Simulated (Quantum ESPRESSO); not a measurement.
# TiO: which magnetic order is lowest

Wanted: the moments of TiO and the energy of each order that was tried.

Main program and level: Quantum ESPRESSO 7.5; PBE; plane waves with GBRV 1.5 PBE potentials, no spin-orbit coupling.

## 1. The structure

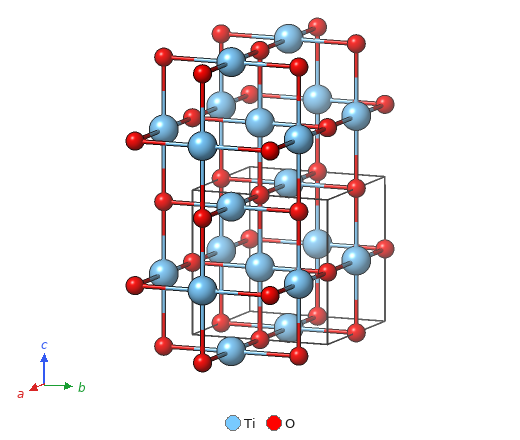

The cell as given, slightly off an axis (titanium blue, oxygen red). 2×1×2 cells are drawn. Some periodic images of atoms are drawn too.

As a file:

```cif
data_structure
_symmetry_space_group_name_H-M 'Pm-3m'
_symmetry_Int_Tables_number 221
_cell_length_a 4.0867
_cell_length_b 4.0867
_cell_length_c 4.0867
_cell_angle_alpha 90.000
_cell_angle_beta 90.000
_cell_angle_gamma 90.000
_cell_volume 68.25
loop_
_atom_site_label
_atom_site_type_symbol
_atom_site_symmetry_multiplicity
_atom_site_Wyckoff_symbol
_atom_site_fract_x
_atom_site_fract_y
_atom_site_fract_z
_atom_site_occupancy
Ti1 Ti 3 c 0.50000 0.50000 0.00000 1
O1 O 3 d 0.00000 0.50000 0.00000 1
```

The cell comes from Materials Project 2023-11-01, a database of computed structures, and need not be the stable phase.

## 2. Start 1: ferro +++

The signs are those of the starting moments on the seeded atoms, the atoms that are given a moment.

File pw.in:

```
&CONTROL
  calculation = 'scf'
  prefix = 'pwscf'
  outdir = './tmp'
  pseudo_dir = './pseudo'
  disk_io = 'nowf'
/
&SYSTEM
  ibrav = 0
  celldm(1) = 8
  nat = 6
  ntyp = 2
  ecutwfc = 40
  ecutrho = 280
  nbnd = 39
  occupations = 'smearing'
  smearing = 'fd'
  degauss = 0.00367493
  nspin = 2
  starting_magnetization(1) = 0.0833
  starting_magnetization(2) = 0
/
&ELECTRONS
  conv_thr = 1.2d-08
  electron_maxstep = 150
  mixing_beta = 0.3
/
ATOMIC_SPECIES
Ti     47.8670 ti_pbe_v1.4.uspp.F.UPF
O      15.9990 o_pbe_v1.2.uspp.F.UPF
CELL_PARAMETERS alat
   0.9653354102840    0.0000000000000    0.0000000000000
   0.0000000000000    0.9653354102840    0.0000000000000
   0.0000000000000    0.0000000000000    0.9653354102840
ATOMIC_POSITIONS crystal
Ti      0.5000000000    0.5000000000    0.0000000000
Ti      0.0000000000    0.5000000000    0.5000000000
Ti      0.5000000000    0.0000000000    0.5000000000
O       0.0000000000    0.5000000000    0.0000000000
O       0.5000000000    0.0000000000    0.0000000000
O       0.0000000000    0.0000000000    0.5000000000
K_POINTS automatic
6 6 6 0 0 0
```

Command:

```
$ OMP_NUM_THREADS=1 mpirun -n 2 pw.x -nk 2 -in pw.in > pw.out
```

The program printed:

```text
Program PWSCF v.7.5 starts

     Message from routine setup:
     using ibrav=0 with symmetry is DISCOURAGED, use correct ibrav instead

     K-points division:     npool     =       2
     Subspace diagonalization in iterative solution of the eigenvalue problem:

     G-vector sticks info
     --------------------
     sticks:   dense  smooth     PW     G-vecs:    dense   smooth      PW
     Sum        1321     757    241                36377    15659    2721

     Using Slab Decomposition

     bravais-lattice index     =            0
     lattice parameter (alat)  =       8.0000  a.u.
     unit-cell volume          =     460.5796 (a.u.)^3
     number of atoms/cell      =            6
     number of atomic types    =            2
     number of electrons       =        54.00
     number of Kohn-Sham states=           39
     kinetic-energy cutoff     =      40.0000  Ry
     charge density cutoff     =     280.0000  Ry
     scf convergence threshold =      1.2E-08
     mixing beta               =       0.3000
     number of iterations used =            8  plain     mixing
     Exchange-correlation= SLA  PW   PBE  PBE
                           (   1   4   3   4   0   0   0)

     celldm(1)=   8.000000  celldm(2)=   0.000000  celldm(3)=   0.000000
     celldm(4)=   0.000000  celldm(5)=   0.000000  celldm(6)=   0.000000

     crystal axes: (cart. coord. in units of alat)
               a(1) = (   0.965335   0.000000   0.000000 )
               a(2) = (   0.000000   0.965335   0.000000 )
               a(3) = (   0.000000   0.000000   0.965335 )

     reciprocal axes: (cart. coord. in units 2 pi/alat)
               b(1) = (  1.035909  0.000000  0.000000 )
               b(2) = (  0.000000  1.035909  0.000000 )
               b(3) = (  0.000000  0.000000  1.035909 )

     PseudoPot. # 1 for Ti read from file:
     ti_pbe_v1.4.uspp.F.UPF
     Pseudo is Ultrasoft + core correction, Zval = 12.0
     Generated by new atomic code, or converted to UPF format
     Using radial grid of  851 points,  6 beta functions with:
                l(1) =   0
                l(2) =   0
                l(3) =   1
                l(4) =   1
                l(5) =   2
                l(6) =   2
     Q(r) pseudized with  6 coefficients,  rinner =    1.000   1.000   1.000
                                                       1.000   1.000

     PseudoPot. # 2 for O  read from file:
     o_pbe_v1.2.uspp.F.UPF
     Pseudo is Ultrasoft + core correction, Zval =  6.0
     Generated by new atomic code, or converted to UPF format
     Using radial grid of  737 points,  5 beta functions with:
                l(1) =   0
                l(2) =   0
                l(3) =   1
                l(4) =   1
                l(5) =   2
     Q(r) pseudized with  8 coefficients,  rinner =    0.900   0.900   0.900
                                                       0.900   0.900

     atomic species   valence    mass     pseudopotential
     Ti               12.00    47.86700     Ti( 1.00)
     O                 6.00    15.99900     O ( 1.00)

     Starting magnetic structure
     atomic species   magnetization
     Ti              0.083
     O               0.000

     48 Sym. Ops., with inversion, found

   Cartesian axes

     site n.     atom                  positions (alat units)
         1        Ti     tau(   1) = (   0.4826677   0.4826677   0.0000000  )
         2        Ti     tau(   2) = (   0.0000000   0.4826677   0.4826677  )
         3        Ti     tau(   3) = (   0.4826677   0.0000000   0.4826677  )
         4        O      tau(   4) = (   0.0000000   0.4826677   0.0000000  )
         5        O      tau(   5) = (   0.4826677   0.0000000   0.0000000  )
         6        O      tau(   6) = (   0.0000000   0.0000000   0.4826677  )

     number of k points=    20  Fermi-Dirac smearing, width (Ry)=  0.0037
                       cart. coord. in units 2pi/alat
        k(    1) = (   0.0000000   0.0000000   0.0000000), wk =   0.0046296
        k(    2) = (   0.0000000   0.0000000   0.1726516), wk =   0.0277778
        k(    3) = (   0.0000000   0.0000000   0.3453031), wk =   0.0277778
        k(    4) = (   0.0000000   0.0000000  -0.5179547), wk =   0.0138889
        k(    5) = (   0.0000000   0.1726516   0.1726516), wk =   0.0555556
        [... 15 further k-points ...]

     Dense  grid:    36377 G-vectors     FFT dimensions: (  45,  45,  45)

     Smooth grid:    15659 G-vectors     FFT dimensions: (  32,  32,  32)

     Check: negative core charge=   -0.000008
     Generating pointlists ...
     new r_m :   0.1991 (alat units)  1.5928 (a.u.) for type    1
     new r_m :   0.1991 (alat units)  1.5928 (a.u.) for type    2

     Initial potential from superposition of free atoms

     starting charge      50.9999, renormalised to      54.0000

     negative rho (up, down):  2.962E-03 2.501E-03
     Starting wfcs are   42 randomized atomic wfcs

     Self-consistent Calculation

     iteration #  1     ecut=    40.00 Ry     beta= 0.30
     Davidson diagonalization with overlap
     ethr =  1.00E-02,  avg # of iterations =  3.1

     negative rho (up, down):  2.708E-03 2.829E-03

     total energy              =    -455.25726906 Ry
     estimated scf accuracy    <       0.64313531 Ry

     total magnetization       =     1.22 Bohr mag/cell
     absolute magnetization    =     1.31 Bohr mag/cell

     iteration #  2     ecut=    40.00 Ry     beta= 0.30
     Davidson diagonalization with overlap
     ethr =  1.19E-03,  avg # of iterations =  2.0

     negative rho (up, down):  2.169E-03 2.882E-03

     total energy              =    -455.27324420 Ry
     estimated scf accuracy    <       0.13911939 Ry

     total magnetization       =     1.30 Bohr mag/cell
     absolute magnetization    =     1.40 Bohr mag/cell

     iteration #  3     ecut=    40.00 Ry     beta= 0.30
     Davidson diagonalization with overlap
     ethr =  2.58E-04,  avg # of iterations =  2.4

     negative rho (up, down):  1.659E-03 2.821E-03

     total energy              =    -455.29100129 Ry
     estimated scf accuracy    <       0.01701886 Ry

     total magnetization       =     1.32 Bohr mag/cell
     absolute magnetization    =     1.40 Bohr mag/cell

     [... further iterations left out ...]

     iteration # 11     ecut=    40.00 Ry     beta= 0.30
     Davidson diagonalization with overlap
     ethr =  2.63E-09,  avg # of iterations =  4.0

     negative rho (up, down):  1.099E-03 2.284E-03

     total energy              =    -455.29611744 Ry
     estimated scf accuracy    <       0.00000067 Ry

     total magnetization       =     0.95 Bohr mag/cell
     absolute magnetization    =     0.96 Bohr mag/cell

     iteration # 12     ecut=    40.00 Ry     beta= 0.30
     Davidson diagonalization with overlap
     ethr =  1.23E-09,  avg # of iterations =  2.6

     negative rho (up, down):  1.106E-03 2.277E-03

     total energy              =    -455.29611761 Ry
     estimated scf accuracy    <       0.00000017 Ry

     total magnetization       =     0.96 Bohr mag/cell
     absolute magnetization    =     0.97 Bohr mag/cell

     iteration # 13     ecut=    40.00 Ry     beta= 0.30
     Davidson diagonalization with overlap
     ethr =  3.14E-10,  avg # of iterations =  3.9

     negative rho (up, down):  1.107E-03 2.275E-03

     total energy              =    -455.29611910 Ry
     estimated scf accuracy    <       0.00000001 Ry

     total magnetization       =     0.94 Bohr mag/cell
     absolute magnetization    =     0.96 Bohr mag/cell

     iteration # 14     ecut=    40.00 Ry     beta= 0.30
     Davidson diagonalization with overlap
     ethr =  2.25E-11,  avg # of iterations =  3.5

     negative rho (up, down):  1.108E-03 2.275E-03

     Magnetic moment per site  (integrated on atomic sphere of radius R)
     atom   1 (R=0.199)  charge=  8.8745  magn=  0.1743
     atom   2 (R=0.199)  charge=  8.8745  magn=  0.1743
     atom   3 (R=0.199)  charge=  8.8745  magn=  0.1743
     atom   4 (R=0.199)  charge=  5.6382  magn=  0.0040
     atom   5 (R=0.199)  charge=  5.6382  magn=  0.0040
     atom   6 (R=0.199)  charge=  5.6382  magn=  0.0040

     End of self-consistent calculation

     [... lines left out ...]
     the Fermi energy is    12.8910 ev

!    total energy              =    -455.29611920 Ry
     estimated scf accuracy    <          2.3E-09 Ry
     smearing contrib. (-TS)   =      -0.00285194 Ry
     internal energy E=F+TS    =    -455.29326726 Ry

     The total energy is F=E-TS. E is the sum of the following terms:
     one-electron contribution =    -139.93814013 Ry
     hartree contribution      =      96.37072184 Ry
     xc contribution           =     -76.27434218 Ry
     ewald contribution        =    -335.45150679 Ry

     total magnetization       =     0.94 Bohr mag/cell
     absolute magnetization    =     0.95 Bohr mag/cell

     convergence has been achieved in  14 iterations

=------------------------------------------------------------------------------=
   JOB DONE.
=------------------------------------------------------------------------------=
```

It took 37 s on 2 MPI ranks of Arm Neoverse V1, shared host; peak memory 0.25 GiB; 74 s of CPU time.

Spin moment in the atom's sphere by atom:

| atom | spin moment in the atom's sphere (μB) |
| --- | --- |
| Ti1 | 0.174 |
| Ti2 | 0.174 |
| Ti3 | 0.174 |
| O4 | 0.004 |
| O5 | 0.004 |
| O6 | 0.004 |

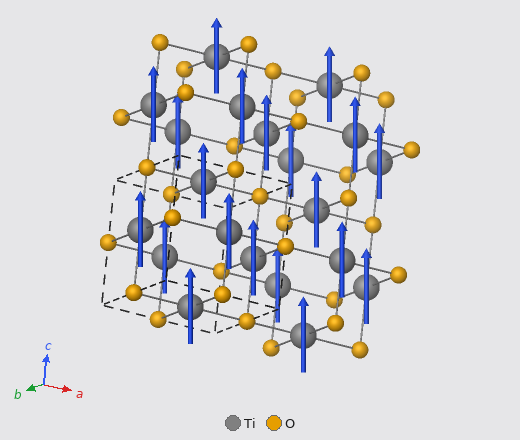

Spin moment in the atom's sphere as arrows, the longest 0.174 μB. Up and down stand for the sign. Arrows give size and sign along the axis of quantisation, drawn up and down the page. 2×1×2 cells are drawn. Some periodic images of atoms are drawn too.

Numbers from this step:

| Quantity | Value |
| --- | --- |
| smearing term TS | 0.03880 eV |
| magnetization | 0.942 μB |
| absolute magnetization | 0.953 μB |
| final state | ferromagnetic |

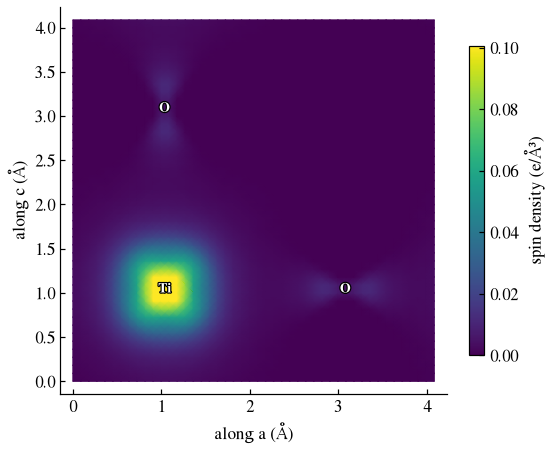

Spin density in the ac plane at fractional y = 0.000, with atoms of Ti and O within 0.2 Å of it. The map starts off the cell's origin, so that atoms lie inside it.

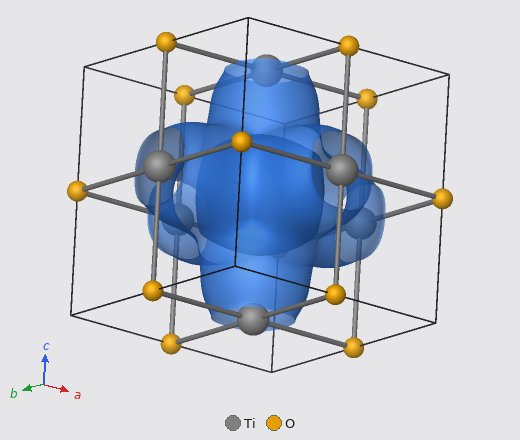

Surface of spin density = 0.018 e/Å³, which holds about 70 % of the integral of its size.

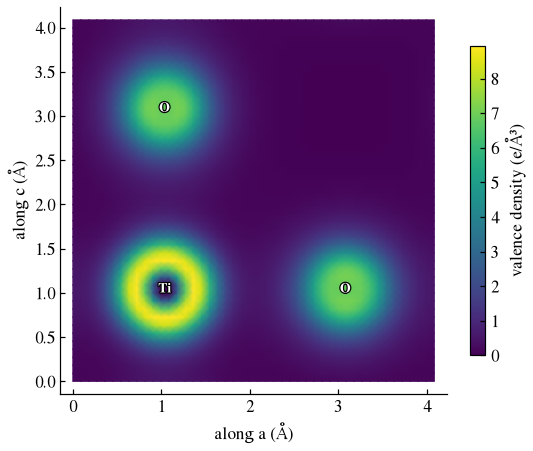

Valence density in the ac plane at fractional y = 0.000, with atoms of Ti and O within 0.2 Å of it. It is the smooth field of the valence electrons, not physical close to the nuclei. The map starts off the cell's origin, so that atoms lie inside it.

(Part 1 of 2 ends here.)

[Logs and program files are shortened in this print: banners, set-up blocks, solver, clock and traceback lines can be left out without a mark of their own.]

[Logs are printed without paths, hosts, clocks, repeated set-up lines and the standing remarks that a program may print on its own settings, such as how far it seeks lower states.]

[Hosts, paths, dates, database ids (printed as entryN), source tags and the programs' standing remarks are cut or masked in the printed files.]

[Where a cell is said to come from a database of computed structures, the database is the Materials Project.]
